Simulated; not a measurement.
# SiH₂+ (doublet): inputs that go wrong

2 inputs are run for SiH₂+ (doublet) as typed; the log has to tell whether the result can be used and what must change.

The runs use an electronic-structure code, Gaussian basis; the settings change from run to run.

**1. What is computed**

The geometry is a PBE0/def2-TZVP stationary point (not a proven minimum) of the parent state, kept for this charge and spin.

3 atoms, charge 1, spin multiplicity 2.

Atoms are counted from 1 here; the program's logs count them from 0.

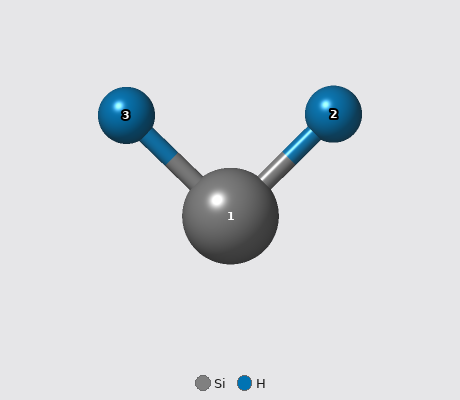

The geometry (silicon grey, hydrogen blue); atoms are numbered from 1 in the order of the file.

**2. Attempt 1**

Contents of in.yaml:

```yaml
crystal:
  periodic: [false, false, false]
  atoms:
    - {symbol: Si, position_ang: [0.000000, -0.071477, 0.000000]}
    - {symbol: H, position_ang: [0.000000, 0.995827, -1.090012]}
    - {symbol: H, position_ang: [0.000000, 0.995827, 1.090012]}
basis:
  gaussian: {orbitals: def2-SVP}
total_charge: 1
magnetization: {spin_polarized: true, initial_magnetization: 1}
hamiltonian: {pseudopotentials: {relativity: none}}
correlation: {method: ccsdt_q_b, electrons: outside_noble_gas}
scf: {max_iter: 3}
output: {forces: true}
```

The run is started by

```sh
dft run in.yaml --threads 1 --pin off --events-out ev --progress --plain --max-ram 2393MiB
```

The log of the run:

```text
Error: invalid value for `basis.gaussian`: such a run doesn't read scf.max_iter; remove what it names
```

Wall time 0.03 s (1 thread of Arm Neoverse V1, shared host).

What is wrong: The run was refused. The input holds a key that the program doesn't read here. Cure: remove it or spell it as the reference does.

**3. Attempt 2**

Contents of in.yaml:

```yaml
crystal:
  periodic: [false, false, false]
  atoms:
    - {symbol: Si, position_ang: [0.000000, 1.295827, -1.090012]}
    - {symbol: H, position_ang: [0.000000, 0.995827, -1.090012]}
    - {symbol: H, position_ang: [0.000000, 0.995827, 1.090012]}
basis:
  gaussian: {orbitals: cc-pVDZ}
total_charge: 1
magnetization: {spin_polarized: false, initial_magnetization: 1}
correlation: {active_space: {window: {electrons: 3, orbitals: 6}, states: [{multiplicity: 2, weights: [0.5, 1, 0.5, 0.5]}]}}
```

Launched as before.

The log of the run, shortened:

```text
Functional definition: HF
  name "HF"
  cite "Fock, Z. Phys. 61, 126 (1930) doi:10.1007/BF01340294"
  parent pbe
[...]
475 factors; integrals over basis functions are off by at most 1.4e-7 eV
[...]
mean field -7705.43766118 eV, -283.1696111152 hartree, gradient 1.2e-6 eV, S^2 0.750000; 10 other end points of the search recorded, 0 dependent functions left out
reference -7705.43766118 eV, -283.1696111152 hartree; 8, 7 occupied and 20, 21 virtual orbitals, 475 factors
state -7706.82062325 eV, -283.2204340337 hartree
state -7705.69794563 eV, -283.1791763922 hartree
state -7705.49327002 eV, -283.1716547024 hartree
state -7705.10091233 eV, -283.1572358231 hartree
Total energy: -7705.76213937 eV, -283.1815354687 hartree
```

Run time: 1.2 s. Hardware: 1 thread of Arm Neoverse V1, shared host.

Diagnosis: The run converged, which proves nothing about the input. One atom lies on top of another. The shortest distance is 0.30 Å, against 1.53 Å in the geometry of step 1. Its energy belongs to another geometry. To mend it, restore its position.

**4. Summary**

```
attempt                       level      ended                                                     cause    time
      1  CCSDT(Q)/B on UHF/def2-SVP    refused  the input holds a key that the program doesn't read here  0.03 s
      2         CASSCF(3,6)/cc-pVDZ  converged                           one atom lies on top of another   1.2 s
```

1 refused, 1 converged. The input that converges on a wrong geometry or spin is the dangerous one: no error points at it, so geometry and ⟨S²⟩ have to be checked.
